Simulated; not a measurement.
## Electron–phonon scattering in LuH2 (Fm-3m)

How good a conductor is LuH2 (Fm-3m) when only phonons scatter, and how much computing does the answer need?

Main program and level: unnamed code; DFT PBEsol, scalar-relativistic, plane waves, PAW; PAW set soft_1.

**Measured values to reproduce.**

“Percolation-induced resistivity drop in cold-pressed LuH2” (2023, arxiv:2304.00558) reports for LuH2, by specific heat (cold-pressed pellets from as-received and ground powders, nearly identical values): Sommerfeld coefficient γ (electronic specific-heat coefficient from C/T vs T^2 below 7 K) 2.1 mJ/(mol K²).

This is a report of a sequence of runs, with most program output left out.

## 1. The starting structure

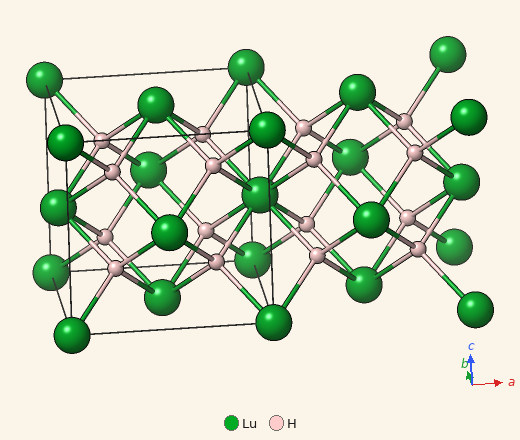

Start, viewed slightly off an axis; lutetium green, hydrogen pink. 2×1×1 cells are drawn. This picture shows the conventional cell, with its axes. Some periodic images of atoms are drawn too.

Coordinates:

```cif
data_structure
_symmetry_space_group_name_H-M 'Fm-3m'
_symmetry_Int_Tables_number 225
_cell_length_a 5.0330
_cell_length_b 5.0330
_cell_length_c 5.0330
_cell_angle_alpha 90.000
_cell_angle_beta 90.000
_cell_angle_gamma 90.000
_cell_volume 127.49
loop_
_atom_site_label
_atom_site_type_symbol
_atom_site_symmetry_multiplicity
_atom_site_Wyckoff_symbol
_atom_site_fract_x
_atom_site_fract_y
_atom_site_fract_z
_atom_site_occupancy
Lu1 Lu 4 a 0.00000 0.00000 0.00000 1
H1 H 8 c 0.25000 0.75000 0.75000 1
```

## 2. Relaxing cell and atoms

The structure is brought to rest under this functional.

input.yaml

```yaml
crystal:
  lattice:
    - [0.0, 2.5165, 2.5165]
    - [2.5165, 0.0, 2.5165]
    - [2.5165, 2.5165, 0.0]
  atoms:
    - { symbol: Lu, position: [0.0, 0.0, 0.0] }
    - { symbol: H, position: [0.25, 0.25, 0.25] }
    - { symbol: H, position: [0.75, 0.75, 0.75] }
kpoints:
  mp_grid: { grid: [10, 10, 10] }
hamiltonian:
  xc: pbesol
  pseudopotentials: { kind: paw, paw: { folder: soft_1 }, xc_functional: pbe }
scf:
  occupations: { method: gaussian, width: 0.1 }
output:
  forces: true
  stress: true
  eigenvalues: true
relax:
  adjacent_minimum: "off"
  f_tol: 0.005
  max_steps: 80
  cell: { stress_tol: 0.05 }
```

Run with:

```bash
$ dft run input.yaml --threads 16 --pin off --max-ram 92160MiB --backend cuda --events-out ev --progress --plain --runs-dir out --max-vram 78GiB
```

Run time: 3 s. Hardware: 1 × NVIDIA GB200 with 16 threads of Arm Neoverse V2, shared host; peak memory 1.1 GiB; 7 s of CPU time.

The steps of the relaxation:

```
step  energy less that of the first step (eV)  largest force component (eV/Å)  pressure (GPa)  volume (Å³)
   1                                   0.0000                          0.0000           -4.08        31.87
   2                                   0.0572                          0.0000           10.46        27.86
   3                                  -0.0193                          0.0000           -0.53        30.63
   4                                  -0.0197                          0.0000           -0.01        30.47
  5*                                  -0.0187                          0.0000           -0.03        30.47
```

Relaxation steps marked * repeat the geometry before them on a plane-wave basis chosen anew for their cell, so energy and pressure can jump there. Relaxation step 2 was tried and not accepted.

The run keeps the 48 symmetry operations that it works with, so distortions that break them were not tested.

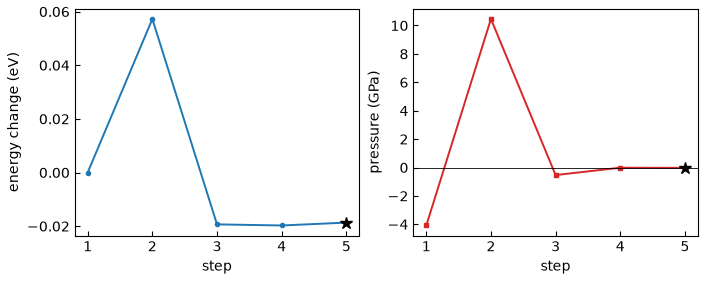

Energy and pressure along the relaxation. Stars mark steps on a basis chosen anew.

```
conventional cell, symmetrised  before  after  change
                         a (Å)   5.033  4.958  -1.5 %
                         b (Å)   5.033  4.958  -1.5 %
                         c (Å)   5.033  4.958  -1.5 %
              volume (Å³/atom)   10.62  10.16  -4.4 %
```

The relaxed structure:

```
Lu H
1.0
     0.00000    2.47902    2.47902
     2.47902    0.00000    2.47902
     2.47902    2.47902    0.00000
Lu H
1 2
Direct
  0.00000 0.00000 0.00000
  0.25000 0.25000 0.25000
  0.75000 0.75000 0.75000
```

Numbers from this step:

| Quantity | Value |
| --- | --- |
| pressure | -0.02676 GPa |
| volume per atom | 10.16 Å³/atom |
| metallic on mesh | yes |
| gap on the k-mesh | 0 eV |

The largest force is now zero by symmetry and the largest stress component 0.027 GPa, small enough for phonons.

## 3. Resistivity: q 2×2×2, k 8×8×8, scattering 12×12×12

Phonons, couplings and the Boltzmann equation in one run.

input.yaml

```yaml
crystal:
  lattice:
    - [0.0, 2.4790228079, 2.4790228079]
    - [2.4790228079, 0.0, 2.4790228079]
    - [2.4790228079, 2.4790228079, 0.0]
  atoms:
    - { symbol: Lu, position: [0.0, 0.0, 0.0] }
    - { symbol: H, position: [0.25, 0.25, 0.25] }
    - { symbol: H, position: [0.75, 0.75, 0.75] }
kpoints:
  mp_grid: { grid: [8, 8, 8] }
hamiltonian:
  xc: pbesol
  pseudopotentials: { kind: paw, paw: { folder: soft_1 }, xc_functional: pbe }
scf:
  occupations: { method: methfessel_paxton, width: 0.2 }
output:
  eigenvalues: true
phonons:
  method: dfpt
  qmesh: [2, 2, 2]
  temperatures: { t_max: 1000, t_step: 50 }
  qpath:
    path:
      - [[0.0, 0.0, 0.0], [0.5, 0.0, 0.5], [0.625, 0.25, 0.625]]
      - [[0.375, 0.375, 0.75], [0.0, 0.0, 0.0], [0.5, 0.5, 0.5], [0.5, 0.25, 0.75], [0.5, 0.0, 0.5]]
    npoints: 6
  electrical_resistivity:
    mesh: [12, 12, 12]
    temperatures: [20.0, 50.0, 80.0, 100.0, 150.0, 200.0, 273.0, 300.0, 400.0, 500.0, 600.0, 800.0]
  superconductivity: { mesh: [12, 12, 12] }
```

It took 7.1 s on 1 × NVIDIA GB200 with 16 threads; peak memory 1.3 GiB.

Numbers from this step:

```yaml
zero_point_energy: 0.4246 eV/cell
share_of_imaginary_modes_in_the_plain_interpolation_between_solved_wavevectors: 0
highest_frequency_solved_or_plainly_interpolated: 1183 cm⁻¹
debye_temperature_second_moment: 1656 K
resistivity_at_300_k: 11.35 μΩ cm
coupling_constant_lambda: 0.2579
density_of_states_at_the_fermi_level: 0.2892 states/eV a spin and cell
log_mean_phonon_energy_omega_log: 24.99 meV
transport_coupling_constant_lambda_tr: 0.3336, 0.3336, 0.3336 (xx, yy, zz)
drude_plasma_energy: 5.112, 5.112, 5.112 eV (xx, yy, zz)
resistivity_times_mean_free_path: 13.76, 13.76, 13.76 × 10⁻¹⁶ Ω m² (xx, yy, zz)
second_moment_phonon_energy_omega: 70.36 meV
```

Phonon-limited, linearised Boltzmann equation on a 12x12x12 mesh. Table of resistivity, along x by temperature:

```
temperature (K)  resistivity, along x (μΩ cm)
             20                       0.00699
             50                         0.588
             80                          1.94
            100                          2.87
            150                          5.02
            200                          7.07
            273                          10.2
            300                          11.3
            400                          16.0
            500                          21.0
            600                          26.1
            800                          36.3
```

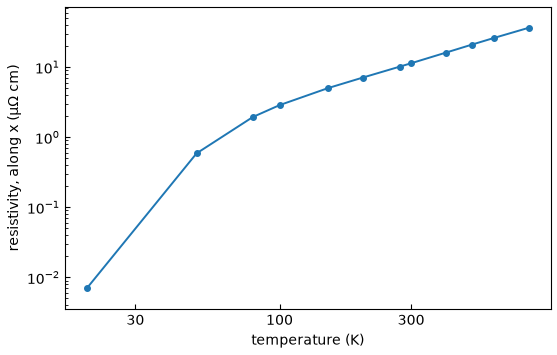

Resistivity, along x against temperature.

By its own test the run is not converged in the mesh. λ = 0.258 and 11.3 μΩ cm at 300 K.

## 4. Resistivity: q 3×3×3, k 9×9×9, scattering 16×16×16

The next rung changes the q mesh, which sets the reach of the force constants and couplings; the k mesh of the density and its response; the scattering mesh, which samples the Fermi surface; the phonon self-energy between the q points, now taken in.

input.yaml, the sections that differ from step 3:

```yaml
kpoints:
  mp_grid: { grid: [9, 9, 9] }
phonons:
  method: dfpt
  qmesh: [3, 3, 3]
  temperatures: { t_max: 1000, t_step: 50 }
  qpath:
    path:
      - [[0.0, 0.0, 0.0], [0.5, 0.0, 0.5], [0.625, 0.25, 0.625]]
      - [[0.375, 0.375, 0.75], [0.0, 0.0, 0.0], [0.5, 0.5, 0.5], [0.5, 0.25, 0.75], [0.5, 0.0, 0.5]]
    npoints: 6
  electrical_resistivity:
    mesh: [16, 16, 16]
    temperatures: [20.0, 50.0, 80.0, 100.0, 150.0, 200.0, 273.0, 300.0, 400.0, 500.0, 600.0, 800.0]
  superconductivity: { mesh: [16, 16, 16] }
# crystal, hamiltonian, scf, output: as in step 3
```

The job ended after 14 s (1 × NVIDIA GB200 with 16 threads; peak memory 2.4 GiB).

This step gave:

```yaml
zero_point_energy: 0.4276 eV/cell
highest_frequency_solved_or_plainly_interpolated: 1205 cm⁻¹
debye_temperature_second_moment: 1670 K
resistivity_at_300_k: 11.76 μΩ cm
coupling_constant_lambda: 0.2696
density_of_states_at_the_fermi_level: 0.288 states/eV a spin and cell
log_mean_phonon_energy_omega_log: 24.79 meV
transport_coupling_constant_lambda_tr: 0.3475, 0.3475, 0.3475 (xx, yy, zz)
drude_plasma_energy: 5.123, 5.123, 5.123 eV (xx, yy, zz)
second_moment_phonon_energy_omega: 70.27 meV
```

The Eliashberg function α²F has structure finer than the step of the table below, so its rows give means over 5 meV, whole bins alone (the curve runs from 0.584 to 149 meV). Peaks (meV: height): α²F 15.8: 0.502, 131.4: 0.236, 139.6: 0.540, 144.3: 0.286; α²F tr 15.8: 0.744, 131.4: 0.360, 139.6: 0.764, 144.3: 0.290.

Table of Eliashberg function α²F by phonon energy; means over each step:

```
phonon energy (meV)      α²F  α²F tr
                  5  0.00133  2.0e-4
                 10   0.0552  0.0660
                 15    0.217   0.297
                 20   0.0122  0.0198
                 25        0       0
                 30        0       0
                 35        0       0
                 40        0       0
                 45        0       0
                 50        0       0
                 55        0       0
                 60        0       0
                 65        0       0
                 70        0       0
                 75        0       0
                 80        0       0
                 85        0       0
                 90        0       0
                 95        0       0
                100        0       0
                105        0       0
                110        0       0
                115        0       0
                120   3.3e-4  1.8e-4
                125   0.0500  0.0685
                130    0.197   0.309
                135    0.122   0.142
                140    0.313   0.413
                145    0.214   0.197
```

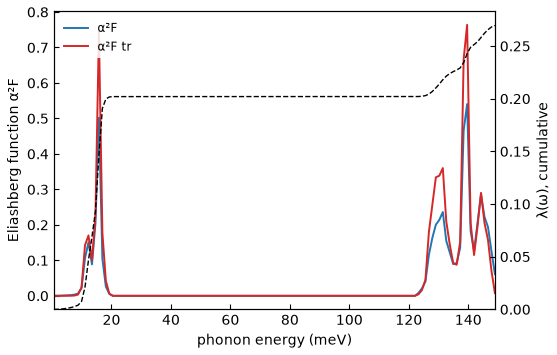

Eliashberg function α²F against phonon energy. The dashed line is the running λ.

By its own test the run is not converged in the mesh. λ = 0.270 and 11.8 μΩ cm at 300 K, against 0.258 and 11.3 in the run with q 2×2×2, k 8×8×8, scattering 12×12×12 (+4.5 % and +3.6 %). N(E_F) moves by -0.4 % and the coupling-weighted phonon energy by -0.1 %; λ goes as N/ω², which would give -0.2 % if the matrix elements stayed.

## 5. Resistivity: q 4×4×4, k 12×12×12, scattering 20×20×20

The next rung changes the q mesh, which sets the reach of the force constants and couplings; the k mesh of the density and its response; the scattering mesh, which samples the Fermi surface.

input.yaml, the sections that differ from step 4:

```yaml
kpoints:
  mp_grid: { grid: [12, 12, 12] }
phonons:
  method: dfpt
  qmesh: [4, 4, 4]
  temperatures: { t_max: 1000, t_step: 50 }
  qpath:
    path:
      - [[0.0, 0.0, 0.0], [0.5, 0.0, 0.5], [0.625, 0.25, 0.625]]
      - [[0.375, 0.375, 0.75], [0.0, 0.0, 0.0], [0.5, 0.5, 0.5], [0.5, 0.25, 0.75], [0.5, 0.0, 0.5]]
    npoints: 6
  electrical_resistivity:
    mesh: [20, 20, 20]
    temperatures: [20.0, 50.0, 80.0, 100.0, 150.0, 200.0, 273.0, 300.0, 400.0, 500.0, 600.0, 800.0]
  superconductivity: { mesh: [20, 20, 20] }
# crystal, hamiltonian, scf, output: as in step 4
```

Elapsed: 31 s, on 1 × NVIDIA GB200 with 16 threads; peak memory 4.2 GiB; 3.2 min of CPU time.

Numbers from this step:

```
zero-point energy                                 : 0.4274 eV/cell
highest frequency, solved or plainly interpolated : 1212 cm⁻¹
Debye temperature (second moment)                 : 1668 K
resistivity at 300 K                              : 11.61 μΩ cm
coupling constant λ                               : 0.2648
density of states at the Fermi level              : 0.287 states/eV a spin and cell
log mean phonon energy ħω_log                     : 25.06 meV
transport coupling constant λ_tr                  : 0.343, 0.343, 0.343 (xx, yy, zz)
Drude plasma energy                               : 5.125, 5.125, 5.125 eV (xx, yy, zz)
resistivity times mean free path                  : 13.77, 13.77, 13.77 × 10⁻¹⁶ Ω m² (xx, yy, zz)
second-moment phonon energy ħω₂                   : 70.72 meV
```

By its own test the run is not converged in the mesh. λ = 0.265 and 11.6 μΩ cm at 300 K, against 0.270 and 11.8 in the run with q 3×3×3, k 9×9×9, scattering 16×16×16 (-1.8 % and -1.3 %).

## 6. Electron–phonon run: q 4×4×4, k 20×20×20, scattering 24×24×24

The next rung changes the k mesh of the density and its response; the scattering mesh, which samples the Fermi surface.

Edit input.yaml of step 5 so:

```diff
@@ -10,3 +10,3 @@
 kpoints:
-  mp_grid: { grid: [12, 12, 12] }
+  mp_grid: { grid: [20, 20, 20] }
 hamiltonian:
@@ -28,4 +28,4 @@
   electrical_resistivity:
-    mesh: [20, 20, 20]
+    mesh: [24, 24, 24]
     temperatures: [20.0, 50.0, 80.0, 100.0, 150.0, 200.0, 273.0, 300.0, 400.0, 500.0, 600.0, 800.0]
-  superconductivity: { mesh: [20, 20, 20] }
+  superconductivity: { mesh: [24, 24, 24] }
```

It took 45 s on 1 × NVIDIA GB200 with 16 threads; peak memory 4.2 GiB.

Numbers from this step:

```
zero-point energy                                 : 0.4271 eV/cell
highest frequency, solved or plainly interpolated : 1208 cm⁻¹
resistivity at 300 K                              : 11.58 μΩ cm
coupling constant λ                               : 0.2637
density of states at the Fermi level              : 0.2869 states/eV a spin and cell
log mean phonon energy ħω_log                     : 25.08 meV
transport coupling constant λ_tr                  : 0.3423, 0.3423, 0.3423 (xx, yy, zz)
Drude plasma energy                               : 5.128, 5.128, 5.128 eV (xx, yy, zz)
resistivity times mean free path                  : 13.76, 13.76, 13.76 × 10⁻¹⁶ Ω m² (xx, yy, zz)
second-moment phonon energy ħω₂                   : 70.74 meV
```

By its own test the run is not converged in the mesh. λ = 0.264 and 11.6 μΩ cm at 300 K, against 0.265 and 11.6 in the run with q 4×4×4, k 12×12×12, scattering 20×20×20 (-0.4 % and -0.3 %).

(Continued in part 2 of 2.)

[Logs are printed without paths, hosts, clocks, repeated set-up lines and the standing remarks that a program may print on its own settings, such as how far it seeks lower states.]

[Hosts, paths, dates, database ids (printed as entryN), source tags and the programs' standing remarks are cut or masked in the printed files.]
